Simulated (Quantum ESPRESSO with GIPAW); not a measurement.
# Polymorphs of BaF2 and their 19F parameters

All values are calculated: GIPAW with PBEsol, plane-wave PAW files from pslibrary 1.0.0 recipes, without spin-orbit coupling (Quantum ESPRESSO with GIPAW, a patched development version). Reference lines, from the same functional and files: 19F: δ = (90.6 − σ) / 1.258, zero at CFCl3, fitted to 14 measured values, from BaF2, BaLiF3, CdF2, InF3, K3YF6, KF, LiF, MgF2 and NaF and others, with a scatter of 7.1 ppm r.m.s. (CaF2 and ScF3 fall off this line, as semilocal functionals put their cations' empty d or f shells too low, and are left out), on σ without the shape term. Kinds of site that fitted badly were split off after the misses were seen, so the scatter is that of the points kept. Spans are on the shift scale, from tensors without the shape term.

Some cells are computed entries of the Materials Project and may be hypothetical forms.

3 structures of BaF2 from crystal databases, some of which may be hypothetical or stable only far from ambient conditions:

| form | space group | atoms in the primitive cell | its edges (Å) | geometry | F sites |
| --- | --- | --- | --- | --- | --- |
| A | Fm-3m (Frankdicksonite) | 3 | 4.38, 4.38, 4.38 | as given | bound to Ba4 (2 atoms) |
| B | Pnma | 12 | 6.71, 4.05, 7.98 | atoms relaxed | bound to Ba4 (4 atoms); bound to Ba5 (4 atoms) |
| C | P6_3/mmc | 6 | 4.46, 4.46, 6.22 | as given | bound to Ba5 (2 atoms); bound to Ba6 (2 atoms) |

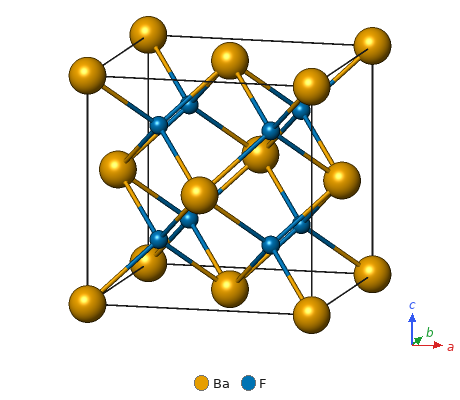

Form A (barium orange, fluorine blue). Some periodic images of atoms are drawn too.

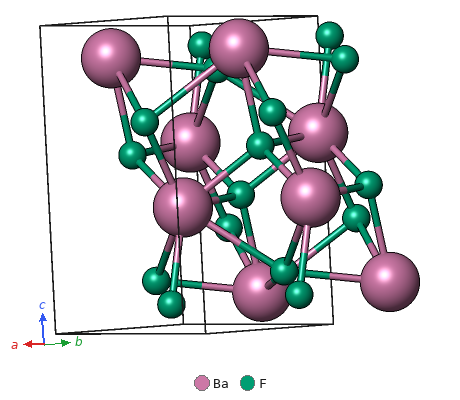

Form B (barium pink, fluorine teal). 1×2×1 cells are drawn.

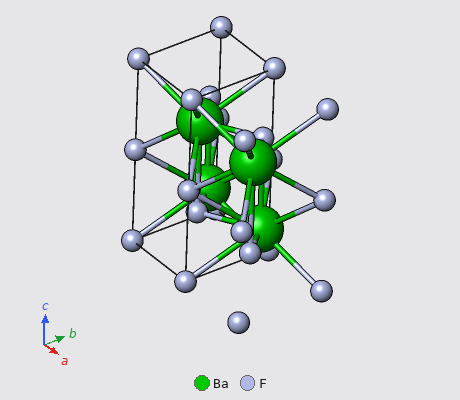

Form C (barium green, fluorine light blue). Bonds to atoms that aren't drawn are left out. 2×1×1 cells are drawn. Some periodic images of atoms are drawn too.

One of them gives these 19F lines:

| δ_iso (ppm) | relative area | span (ppm) |
| --- | --- | --- |
| -30.2 | 1 | 0.0 |

Simulated spectrum, 19F MAS at 25 kHz, 9.4 T (376.7 MHz), lines broadened by 2 ppm; rigid lattice, with dipolar and J couplings left out: a single narrow line at -30.2 ppm.

Q: Which of the structures gives this set of lines?

Form A (Fm-3m). The calculated lines of all forms:

```
form  δ_iso (ppm)  relative area  span (ppm)
   A        -30.2              1         0.0
   B        -12.7              1        70.6
   B        -67.7              1        56.9
   C          0.3              1        31.6
   C        -95.7              1        13.2
```

What tells it apart: from B, the number of sites (1 against 2); from C, the number of sites (1 against 2).

Measured cost of this study's runs, whether or not they are used above (PBEsol, BaF2, cutoff 55 Ry), on shared hosts:

| program | run | atoms | k-mesh | hardware | wall time |
| --- | --- | --- | --- | --- | --- |
| Quantum ESPRESSO's pw.x | SCF | 6 | 5×5×3 | 4 MPI ranks of Arm Neoverse V1 | 21 s |
| Quantum ESPRESSO's gipaw.x | NMR shieldings | 6 | 5×5×3 | 4 MPI ranks of Arm Neoverse V1 | 2.2 min |
| Quantum ESPRESSO's pw.x | SCF | 12 | 3×5×3 | 4 MPI ranks of Arm Neoverse V2 | 57 s |
| Quantum ESPRESSO's gipaw.x | NMR shieldings | 12 | 3×5×3 | 4 MPI ranks of Arm Neoverse V2 | 10 min |
| Quantum ESPRESSO's pw.x | SCF | 3 | 5×5×5 | 4 MPI ranks of Arm Neoverse V1 | 6.3 s |
| Quantum ESPRESSO's gipaw.x | NMR shieldings | 3 | 5×5×5 | 4 MPI ranks of Arm Neoverse V1 | 37 s |

Each time is that of one step. Some steps read the files of earlier runs, which need not all be listed here.

[Logs are printed without paths, hosts, clocks, repeated set-up lines and the standing remarks that a program may print on its own settings, such as how far it seeks lower states.]

[Hosts, paths, dates, database ids (printed as entryN), source tags and the programs' standing remarks are cut or masked in the printed files.]

[This study's Quantum ESPRESSO runs used a patched development version (8.0dev).]
